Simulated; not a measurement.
# RbW6: one candidate of a structure search, part 3 of 3

The task: take a trial cell of RbW6 to zero force and stress.

DFT PBE, scalar-relativistic, plane waves, PAW. Earlier steps stand in the parts before.

## 4. Relaxation on the finer mesh

The end of the coarse run is made exact in the group found at a tolerance of 0.06 Å and reduced to its primitive cell.

Contents of input.yaml:

```yaml
crystal:
  lattice:
    - [6.2602269925, 0.0, 0.0]
    - [0.0, 6.2602269925, 0.0]
    - [0.0, 0.0, 6.2602269925]
  atoms:
    - { symbol: Rb, position: [0.0, 0.0, 0.0] }
    - { symbol: W, position: [0.7933283351, 0.5, 0.5] }
    - { symbol: W, position: [0.2066716649, 0.5, 0.5] }
    - { symbol: W, position: [0.5, 0.5, 0.7933283351] }
    - { symbol: W, position: [0.5, 0.5, 0.2066716649] }
    - { symbol: W, position: [0.5, 0.2066716649, 0.5] }
    - { symbol: W, position: [0.5, 0.7933283351, 0.5] }
basis:
  ecutwfc: 420
kpoints:
  mp_grid: { grid: [6, 6, 6] }
hamiltonian:
  xc: pbe
scf:
  occupations: { method: gaussian, width: 0.1 }
output:
  forces: true
  stress: true
  eigenvalues: true
  write_density: true
  write_potential: true
  elf: true
  volumetric_format: npy
relax:
  adjacent_minimum: "off"
  f_tol: 0.01
  max_steps: 80
  cell: { stress_tol: 0.05 }
```

Run with:

```
dft run input.yaml --threads 1 --pin off --max-ram 2048MiB --backend cpu --events-out ev --progress --plain --runs-dir out
```

The program printed:

```text
Warning: RAYON_NUM_THREADS=1 ignored (pool sized by the plan → 1); use --threads N
Engine: dft, aarch64-unknown-linux-gnu
Pseudopotentials: kind: paw
Pseudopotential: Rb, paw, valence charge 9, recommended cutoff 420 eV (normal), Rb.paw
Pseudopotential: W, paw, valence charge 14, recommended cutoff 420 eV (normal), W.paw
Functional definition: PBE
  parameter kappa = 0.804
  parameter beta = 0.06672455060314922
  exchange = pbe_x(kappa = kappa, mu = beta*pi^2/3)
  correlation = pbe_c(beta = beta)
Crystal: 7 atoms, lattice volume = 245.341 Å³
Basis set: ecut = 420 eV, 4801 PW (Γ), exchange–correlation on 90×90×90 points (8 copies of the dense FFT grid, shifted against one another)
Bands: 56, of which v1, the nominal top of the filled ones, is band 47 counted from 1 (46 counted from 0)
Symmetry: 48 space group operations
Space group: Pm-3m (ITA 221), of the structure as read, at distance tolerance 6.3e-5 Å
k-points: 20 of 216
Non-local potential: Rb, projectors of the file, l = 0: 3, l = 1: 2, l = 2: 2
Non-local potential: W, projectors of the file, l = 0: 3, l = 1: 2, l = 2: 2, l = 3: 1
PAW form: soft (Blöchl's): semilocal exchange-correlation on the pseudo side does not see the compensation charge
PAW one-centre angular grid: Rb, 110 points (default); XC on 64 Gauss nodes
PAW one-centre angular grid: W, 590 points (default); XC on 64 Gauss nodes
Initial density: superposition of atomic densities (neutral atoms: chi_scale 0, normalization atom), corrected by the library's trained network
Initial wavefunctions: pseudopotential atomic-orbital guess
Functional: x = pbe(κ = 0.804, μ = 0.2195149727645171), c = pbe(β = 0.06672455060314922)
SCF iter   1: F=—  HF=-65560.295521 eV  |F-HF|=—  |Δ(HF+E_count)|=         —  Δρ=7.82e-3  dr2=7.42e-2  ethr=1.77e-3  ⟨swp⟩=6.2  Hψ=4096  notcnv=0
preconditioner: auto → LDOS  [metal: Δε(μ)=0.015 eV  Ē_g=4.590 eV  σ=0.100 eV  W_gap=0.08  n_scr=56 (ndim 8)  ℏωp=15.5 eV  f_vac=0.153  D(μ)=13.32/eV (n_scr^D=122)  β→1.0]
SCF iter   2: F=—  HF=-65560.311318 eV  |F-HF|=—  |Δ(HF+E_count)|=   1.58e-2  Δρ=1.45e-3  dr2=3.38e-3  ethr=7.98e-5  ⟨swp⟩=2.0  Hψ=1795  notcnv=0  defer=10
SCF iter   3: F=—  HF=-65560.316388 eV  |F-HF|=—  |Δ(HF+E_count)|=   5.07e-3  Δρ=4.13e-4  dr2=5.56e-4  ethr=3.63e-6  ⟨swp⟩=2.0  Hψ=1516  notcnv=0  defer=10
SCF iter   4: F=—  HF=-65560.316898 eV  |F-HF|=—  |Δ(HF+E_count)|=   5.10e-4  Δρ=2.78e-4  dr2=6.22e-4  ethr=5.98e-7  ⟨swp⟩=2.2  Hψ=1833  notcnv=0  defer=10
SCF iter   5: F=—  HF=-65560.316813 eV  |F-HF|=—  |Δ(HF+E_count)|=   8.52e-5  Δρ=5.63e-5  dr2=2.01e-5  ethr=5.98e-7  ⟨swp⟩=2.2  Hψ=1615  notcnv=0  defer=10
SCF iter   6: F=—  HF=-65560.316688 eV  |F-HF|=—  |Δ(HF+E_count)|=   1.26e-4  Δρ=2.06e-5  dr2=2.14e-6  ethr=2.16e-8  ⟨swp⟩=2.0  Hψ=1544  notcnv=0  defer=10
SCF iter   7: F=—  HF=-65560.316689 eV  |F-HF|=—  |Δ(HF+E_count)|=   1.10e-6  Δρ=4.92e-6  dr2=2.01e-7  ethr=2.30e-9  ⟨swp⟩=2.0  Hψ=1457  notcnv=0  defer=10
SCF iter   8: F=-65560.316689 eV  HF=-65560.316689 eV  |F-HF|=7.09e-9  |Δ(HF+E_count)|=  2.91e-10  Δρ=1.86e-6  dr2=1.45e-8  ethr=1.08e-10  ⟨swp⟩=15.2  Hψ=7901  notcnv=0
SCF 1 converged in 8 iterations: F = -65560.316689 eV  dr2 = 1.45e-8
relax step   1: F+E_penalty+E_count = -65560.31668864 eV  Δ(F+E_penalty+E_count) = +0.000e0 eV  max|allowed force component| = 6.193e-2 eV/Å  Δτ_max = 0.0000 Å  P = -0.007 GPa  Ω = 245.341 Å³  (8 SCF iters, dr2 threshold 1.00e-7 eV, accepted)
Crystal: 7 atoms, lattice volume = 244.988 Å³
Initial density: handed on by an earlier stage of this run
Initial wavefunctions: those handed on with the density
iter 1 solved again at ethr=1.93e-6 eV; its pass at ethr=3.10e-3 eV (dr2=1.80e-3 eV) is discarded
SCF iter   1: F=—  HF=-65560.317736 eV  |F-HF|=—  |Δ(HF+E_count)|=         —  Δρ=7.08e-4  dr2=1.98e-3  ethr=1.93e-6  ⟨swp⟩=1.5  Hψ=3633  notcnv=0
preconditioner: auto → LDOS  [metal: Δε(μ)=0.020 eV  Ē_g=4.561 eV  σ=0.100 eV  W_gap=0.11  n_scr=56 (ndim 8)  ℏωp=15.6 eV  f_vac=0.143  D(μ)=13.05/eV (n_scr^D=122)  β→1.0]
SCF iter   2: F=—  HF=-65560.317612 eV  |F-HF|=—  |Δ(HF+E_count)|=   1.24e-4  Δρ=5.48e-4  dr2=1.80e-3  ethr=1.93e-6  ⟨swp⟩=2.1  Hψ=1755  notcnv=0
SCF iter   3: F=—  HF=-65560.317330 eV  |F-HF|=—  |Δ(HF+E_count)|=   2.82e-4  Δρ=9.96e-5  dr2=6.53e-5  ethr=1.93e-6  ⟨swp⟩=2.0  Hψ=1614  notcnv=0
SCF iter   4: F=—  HF=-65560.317184 eV  |F-HF|=—  |Δ(HF+E_count)|=   1.46e-4  Δρ=3.47e-5  dr2=2.11e-6  ethr=7.03e-8  ⟨swp⟩=2.0  Hψ=1747  notcnv=0
SCF iter   5: F=-65560.317185 eV  HF=-65560.317185 eV  |F-HF|=1.54e-8  |Δ(HF+E_count)|=   1.11e-6  Δρ=7.49e-6  dr2=1.13e-7  ethr=2.58e-10  ⟨swp⟩=11.3  Hψ=8380  notcnv=0
SCF 2 converged in 5 iterations: F = -65560.317185 eV  dr2 = 1.13e-7
relax step   2: F+E_penalty+E_count = -65560.31718509 eV  Δ(F+E_penalty+E_count) = -4.965e-4 eV  max|allowed force component| = 2.525e-2 eV/Å  Δτ_max = 0.0030 Å  P = -0.093 GPa  Ω = 244.988 Å³  energy of the carried Pulay correction = +5.445e-5 eV  (5 SCF iters, dr2 threshold 2.40e-7 eV, accepted)
Crystal: 7 atoms, lattice volume = 244.619 Å³
iter 1 solved again at ethr=1.07e-7 eV; its pass at ethr=3.10e-3 eV (dr2=9.92e-5 eV) is discarded
SCF iter   1: F=—  HF=-65560.317460 eV  |F-HF|=—  |Δ(HF+E_count)|=         —  Δρ=1.09e-4  dr2=1.03e-4  ethr=1.07e-7  ⟨swp⟩=2.0  Hψ=4518  notcnv=0
preconditioner: auto → LDOS  [metal: Δε(μ)=0.021 eV  Ē_g=4.565 eV  σ=0.100 eV  W_gap=0.12  n_scr=56 (ndim 8)  ℏωp=15.6 eV  f_vac=0.142  D(μ)=13.12/eV (n_scr^D=122)  β→1.0]
SCF iter   2: F=—  HF=-65560.317478 eV  |F-HF|=—  |Δ(HF+E_count)|=   1.86e-5  Δρ=1.18e-4  dr2=1.12e-4  ethr=1.07e-7  ⟨swp⟩=2.0  Hψ=1775  notcnv=0
SCF iter   3: F=—  HF=-65560.317463 eV  |F-HF|=—  |Δ(HF+E_count)|=   1.56e-5  Δρ=1.70e-5  dr2=1.80e-6  ethr=1.07e-7  ⟨swp⟩=2.0  Hψ=1615  notcnv=0
SCF iter   4: F=—  HF=-65560.317317 eV  |F-HF|=—  |Δ(HF+E_count)|=   1.45e-4  Δρ=5.33e-6  dr2=1.53e-7  ethr=1.93e-9  ⟨swp⟩=2.0  Hψ=1773  notcnv=0
SCF iter   5: F=-65560.317317 eV  HF=-65560.317317 eV  |F-HF|=6.40e-10  |Δ(HF+E_count)|=   6.55e-9  Δρ=1.88e-6  dr2=1.40e-8  ethr=4.29e-11  ⟨swp⟩=8.9  Hψ=6811  notcnv=0
SCF 3 converged in 5 iterations: F = -65560.317317 eV  dr2 = 1.40e-8
relax step   3: F+E_penalty+E_count = -65560.31731737 eV  Δ(F+E_penalty+E_count) = -1.323e-4 eV  max|allowed force component| = 3.828e-3 eV/Å  Δτ_max = 0.0001 Å  P = +0.034 GPa  Ω = 244.619 Å³  energy of the carried Pulay correction = +1.115e-4 eV  (5 SCF iters, dr2 threshold 3.99e-8 eV, accepted)
Initial wavefunctions: pseudopotential atomic-orbital guess (no wavefunctions were taken with the density)
iter 1 solved again at ethr=1.36e-7 eV; its pass at ethr=3.10e-3 eV (dr2=1.26e-4 eV) is discarded
SCF iter   1: F=—  HF=-65560.317346 eV  |F-HF|=—  |Δ(HF+E_count)|=         —  Δρ=4.73e-6  dr2=2.25e-8  ethr=1.36e-7  ⟨swp⟩=4.0  Hψ=7303  notcnv=0
eigensolver tolerance schedule: the retry pair's looser diagonalisation over-reported the residual by 5602.87 of it (diagonalisation noise at 0.33 of the residual, at the tolerance the schedule requests for it); recorded, not acted on — ethr = c·dr2/N_el stays at c = 1.0e-1
SCF iter   2: F=—  HF=-65560.317224 eV  |F-HF|=—  |Δ(HF+E_count)|=   1.22e-4  Δρ=1.27e-6  dr2=5.13e-9  ethr=2.42e-11  ⟨swp⟩=4.0  Hψ=3039  notcnv=0
SCF iter   3: F=—  HF=-65560.317224 eV  |F-HF|=—  |Δ(HF+E_count)|=  2.47e-10  Δρ=7.84e-7  dr2=4.07e-9  ethr=5.52e-12  ⟨swp⟩=2.0  Hψ=1936  notcnv=0
SCF iter   4: F=—  HF=-65560.317224 eV  |F-HF|=—  |Δ(HF+E_count)|=  3.49e-10  Δρ=2.70e-7  dr2=4.31e-10  ethr=4.37e-12  ⟨swp⟩=2.0  Hψ=1669  notcnv=0
SCF iter   5: F=—  HF=-65560.317224 eV  |F-HF|=—  |Δ(HF+E_count)|=    0.00e0  Δρ=1.07e-7  dr2=7.76e-11  ethr=1.00e-12  ⟨swp⟩=2.0  Hψ=1504  notcnv=0
SCF iter   6: F=-65560.317224 eV  HF=-65560.317224 eV  |F-HF|=1.46e-11  |Δ(HF+E_count)|=  2.91e-11  Δρ=2.46e-8  dr2=2.09e-12  ethr=1.00e-12  ⟨swp⟩=8.0  Hψ=5212  notcnv=0
SCF 4 converged in 6 iterations: F = -65560.317224 eV  dr2 = 2.09e-12
relax step   4: F+E_penalty+E_count = -65560.31722396 eV  Δ(F+E_penalty+E_count) = +9.340e-5 eV  max|allowed force component| = 3.897e-3 eV/Å  Δτ_max = 0.0000 Å  P = +0.034 GPa  Ω = 244.619 Å³  stress off target by 3.37e-2 GPa  SCF on the basis re-selected at this cell (its energy is not comparable with the rows above)  (6 SCF iters)
basis re-selected at this cell: Δ(F+E_penalty+E_count) = +9.340e-5 eV, ΔP = +0.000 GPa vs the last step (what re-selecting the basis moved, of the pressure what is left beyond the Pulay correction that the steps carried, after the strain that the cell walked since its last selection, with what the two solves' SCF thresholds leave and, on support functions, any second-order correction that the steps lacked; it is no measure of the basis error at this ecutwfc). This SCF's stress stands 3.37e-2 GPa from its target on what of the cell is left free (relax.cell.stress_tol is 5.00e-2 GPa) and its largest allowed force component is 3.90e-3 eV/Å (relax.f_tol is 1.00e-2 eV/Å): within both
SCF converged after 6 iterations
Free energy (F): -65560.317224 eV
Harris-Foulkes:  -65560.317224 eV  (|F-HF|=1.46e-11)
Internal energy: -65560.251622 eV  (E = F + TS)
E sigma→0 (E₀):  -65560.284423 eV
Entropy (-TS):   -0.065602 eV (-9.372 meV/atom)
Fermi energy:    7.448572 eV
--- Per-component energies (eV) ---
  E_band       = -1718.911615
  E_kinetic    = 2872.261719
  E_local      = -11938.331676  (includes V_loc(G=0)·N_el)
  E_nonlocal   = 199.005066
  E_hartree    = 4741.182849
  E_xc         = -1713.669486
  E_vxc        = -1545.261326  (∫ρ·V_xc dr)
  E_paw        = -53996.231305  (= ΣΔE_a)
  E_vpaw       = -788.950684  (= ΣTr[D̂ρ^β])
  E_aug_tail   = -0.000354  (compensation charges beyond the density's cutoff)
  E_ewald      = -5724.468434
  E_smearing   = -0.065602  (= −TS)
  E_closure    = -0.000000  (closes the sum)
  Σ components = -65560.317224   (vs F -65560.317224, Δ=0.00e0)
--- Forces (eV/Å), atoms counted from 1 ---
  atom   1  Rb     0.00000000    -0.00000000     0.00000000
  atom   2  W      0.00389710    -0.00000000     0.00000000
  atom   3  W     -0.00389710     0.00000000    -0.00000000
  atom   4  W     -0.00000000     0.00000000     0.00389710
  atom   5  W      0.00000000    -0.00000000    -0.00389710
  atom   6  W     -0.00000000    -0.00389710    -0.00000000
  atom   7  W      0.00000000     0.00389710     0.00000000
  max |Σ_I F_I| component: 2.46e-18 eV/Å
--- Stress (GPa, compression-positive) ---
        0.033709      -0.000000       0.000000
       -0.000000       0.033709      -0.000000
        0.000000      -0.000000       0.033709
  P = ⅓ Tr σ = 0.0337 GPa (0.337 kbar)
--- Band table (eV; the first three rows and the last of 20) ---
  k-point 0: bands = ["-65.8178", "-65.6484", "-65.6484", "-65.6429", "-65.6429", "-65.6429", "-31.1396", "-30.3678", "-30.3678", "-30.3678", "-30.3278", "-30.3278", "-30.3278", "-29.9853", "-29.9853", "-29.9471", "-29.9471", "-29.9471", "-29.5519", "-29.5519", "-29.5519", "-29.3497", "-29.3497", "-29.3497", "-19.2566", "-3.3332", "-3.3332", "-3.3332", "0.8035", "3.6435", "4.5908", "4.5908", "4.5908", "5.2497", "5.2497", "5.5800", "5.6549", "5.6549", "5.6549", "6.8653", "6.8653", "6.8653", "7.0604", "7.0604", "7.1777", "7.1777", "7.1777", "8.3817", "8.3817", "8.3817", "8.6549", "8.6549", "8.6549", "10.1781", "10.4979", "10.4979"]
  k-point 1: bands = ["-65.8144", "-65.6718", "-65.6484", "-65.6429", "-65.6429", "-65.6230", "-31.1120", "-30.4504", "-30.3683", "-30.3683", "-30.3316", "-30.3316", "-30.3278", "-29.9853", "-29.9471", "-29.9363", "-29.9363", "-29.9212", "-29.5622", "-29.5622", "-29.5519", "-29.3593", "-29.3460", "-29.3460", "-19.2566", "-3.3351", "-3.3331", "-3.3331", "0.9231", "3.7245", "4.2824", "4.6344", "4.6344", "5.3240", "5.3915", "5.4947", "5.5231", "5.5231", "5.7224", "6.8304", "6.8329", "6.9585", "6.9585", "7.0740", "7.0896", "7.2188", "7.2188", "8.1555", "8.1555", "8.1729", "8.7735", "8.9733", "8.9733", "10.0333", "10.4381", "10.5472"]
  k-point 2: bands = ["-65.8066", "-65.6947", "-65.6484", "-65.6429", "-65.6429", "-65.6079", "-31.0409", "-30.5975", "-30.3696", "-30.3696", "-30.3383", "-30.3383", "-30.3278", "-29.9853", "-29.9471", "-29.9139", "-29.9139", "-29.8236", "-29.5834", "-29.5834", "-29.5519", "-29.3815", "-29.3391", "-29.3391", "-19.2566", "-3.3391", "-3.3329", "-3.3329", "1.2129", "3.7307", "3.9319", "4.7625", "4.7625", "5.2544", "5.2544", "5.4025", "5.5019", "5.5722", "5.7801", "6.2289", "6.7524", "7.0756", "7.0756", "7.1006", "7.1113", "7.3670", "7.3670", "7.7730", "7.9002", "7.9002", "9.0736", "9.4726", "9.4726", "9.8846", "10.1557", "10.5457"]
  k-point 19: bands = ["-65.7573", "-65.7046", "-65.7046", "-65.7046", "-65.5861", "-65.5861", "-30.6545", "-30.6545", "-30.6545", "-30.4550", "-30.4084", "-30.4084", "-30.4084", "-29.8608", "-29.8608", "-29.8608", "-29.7223", "-29.7223", "-29.7223", "-29.6418", "-29.6418", "-29.6418", "-29.2142", "-29.2142", "-19.2565", "-3.3376", "-3.3376", "-3.3376", "3.3423", "3.7873", "3.7873", "3.7873", "4.5358", "4.5358", "4.5358", "4.8293", "4.9689", "6.3930", "6.3930", "6.7037", "6.7037", "6.7037", "7.1431", "7.1431", "7.1431", "7.5135", "7.5135", "7.5135", "8.5310", "8.5310", "8.5310", "8.7328", "8.7328", "8.7328", "9.6012", "9.6012"]
--- Relaxed structure (3 steps of the walk, 3 accepted, 1 SCFs on fresh bases) ---
  F+E_penalty+E_count = -65560.31722396 eV   max|allowed force component| = 3.897e-3 eV/Å   (the final SCF, on the basis selected at the relaxed cell)
  cell:  # Å, volume = 244.6189 Å³
    - [6.254078620710995, 5.617295671129437e-35, 1.6049416203226965e-35]
    - [4.81482486096809e-35, 6.254078620710995, -4.012354050806741e-36]
    - [4.012354050806741e-35, -4.012354050806741e-36, 6.254078620710995]
  atoms:
    - { symbol: Rb, position: [-9.277979745762648e-22, -9.277979745762817e-22, -6.185319830508488e-22] }
    - { symbol: W, position: [0.7937943580799529, 0.5, 0.5] }
    - { symbol: W, position: [0.20620564192004712, 0.5, 0.5] }
    - { symbol: W, position: [0.5, 0.5, 0.7937943580799529] }
    - { symbol: W, position: [0.5, 0.5, 0.20620564192004712] }
    - { symbol: W, position: [0.5, 0.20620564192004712, 0.5] }
    - { symbol: W, position: [0.5, 0.7937943580799529, 0.5] }
```

Run time: 76 s. Hardware: 1 thread of Arm Neoverse V1, shared host; peak memory 0.56 GiB.

Relaxation path:

| step | energy from step 1 (eV/cell) | largest force component (eV/Å) | pressure (GPa) | volume (Å³) |
| --- | --- | --- | --- | --- |
| 1 | 0.0000 | 0.0619 | -0.01 | 245.34 |
| 2 | -0.0005 | 0.0253 | -0.09 | 244.99 |
| 3 | -0.0006 | 0.0038 | 0.03 | 244.62 |
| 4 | -0.0005 | 0.0039 | 0.03 | 244.62 |

Step 1 is the start. Step 4 repeats the geometry before it on a plane-wave basis chosen anew for that cell, so its energy need not be comparable with the rows above.

|  | before | after | change |
| --- | --- | --- | --- |
| a (Å) | 6.260 | 6.254 | -0.1 % |
| b (Å) | 6.260 | 6.254 | -0.1 % |
| c (Å) | 6.260 | 6.254 | -0.1 % |
| volume (Å³/atom) | 35.05 | 34.95 | -0.3 % |
| shortest distance (Å) | 2.588 | 2.579 | -0.3 % |
| space group (0.01 Å) | Pm-3m | Pm-3m | same |

The run keeps the 48 symmetry operations of the start, so it could not have lowered the symmetry.

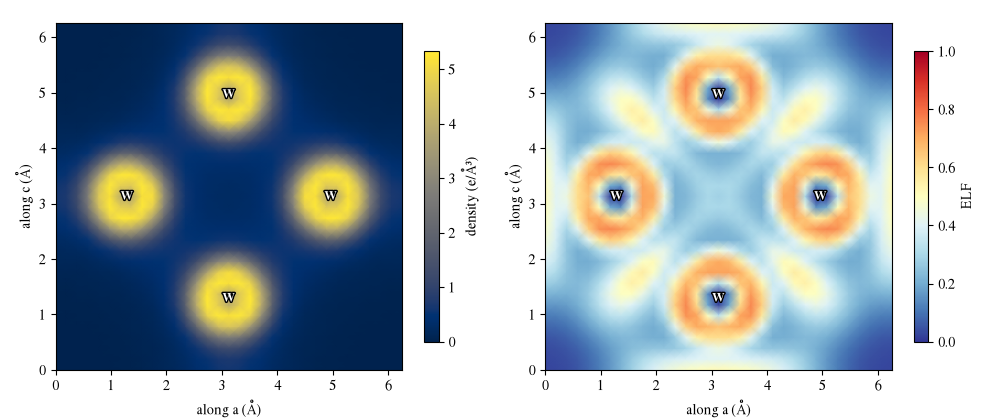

Density (left) and ELF (right) in a lattice plane of the grid's cell (edges 6.25 and 6.25 Å, at 0.500 of the third edge), which holds W. Only atoms in the plane are labelled. Both are smooth fields of the valence electrons: close to the nuclei they are not physical.

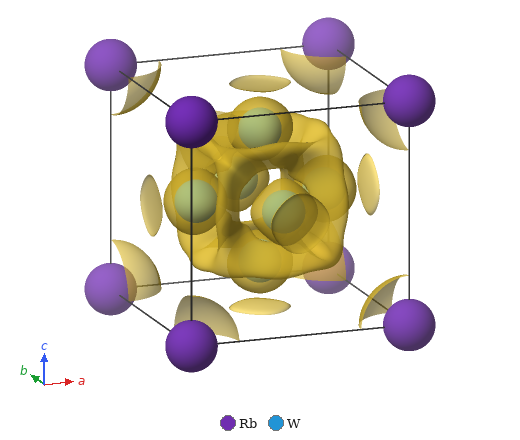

Surface of ELF = 0.45, drawn in one cell.

Outside the cores ELF peaks at 0.60 between the atoms, 1.8 Å from W; 0.51 on the W–W line, 1.3 Å from W.

## 5. Changed: n_extra_bands 4

input.yaml: that of step 4 with these lines changed.

```diff
@@ -21,10 +21,7 @@
   occupations: { method: gaussian, width: 0.1 }
+  n_extra_bands: 4
 output:
   forces: true
+  eigenvalues: true
   stress: true
-  eigenvalues: true
-  write_density: true
-  write_potential: true
-  elf: true
-  volumetric_format: npy
 relax:
```

Run with:

```
dft run input.yaml --threads 1 --pin off --max-ram 2048MiB --backend cpu --events-out ev --progress --plain --runs-dir out
```

The program printed (excerpt; [...] marks lines left out):

```text
Warning: RAYON_NUM_THREADS=1 ignored (pool sized by the plan → 1); use --threads N
scf.n_extra_bands = 4 over 47 filled bands (N_el = 93.0): the run solves 51 bands
[...]
[... 4 set-up lines as earlier in the session ...]
[...]
Crystal: 7 atoms, lattice volume = 245.341 Å³
[...]
    - [1.4444474582904269e-34, 0.0, 6.254081486508149]
  atoms:
    - { symbol: Rb, position: [-6.154393231356249e-20, -1.9174491474577206e-20, -9.896511728814045e-21] }
    - { symbol: W, position: [0.7937943376799989, 0.5, 0.5] }
    - { symbol: W, position: [0.20620566232000126, 0.5, 0.5] }
    - { symbol: W, position: [0.5, 0.5, 0.7937943376799989] }
    - { symbol: W, position: [0.5, 0.5, 0.20620566232000126] }
    - { symbol: W, position: [0.5, 0.20620566232000126, 0.5] }
    - { symbol: W, position: [0.5, 0.7937943376799989, 0.5] }
```

It took 66 s on 1 thread of Arm Neoverse V1, shared host; peak memory 0.55 GiB.

| run | ending | energy change | pressure (GPa) | gap (eV) | force (eV/Å) | cycles | time |
| --- | --- | --- | --- | --- | --- | --- | --- |
| step 4 | converged | 0 | 0.0 | 0.00 | 0.00 | - | 76 s |
| variant | converged | 0.0 meV/atom | 0.0 | 0.00 | 0.00 | - | 66 s |

The changed band count doesn't alter the result here (within 0.5 meV/atom).

## 6. What came out

The summary covers parts 1 to 3. Changes of volume or cell count from the first structure of part 1.

| quantity | value |
| --- | --- |
| symmetry at the end (tolerance 0.05 Å) | space group Pm-3m (No. 221) |
| conventional cell | a = 6.254 Å, b = 6.254 Å, c = 6.254 Å, α = 90.00°, β = 90.00°, γ = 90.00° |
| volume | 34.95 Å³/atom |
| energy over the elements | +2.29 eV/atom |
| gap on the mesh | none (metal) |

What this shows: The space group Pm-3m (No. 221) is kept, and the volume per atom grows by 78.7 % from the first guess. The formation energy is positive, so the separate elements lie lower. No finished test with a distortion of lower symmetry is shown, so the end may be a saddle point. Spin-orbit coupling is left out for W.
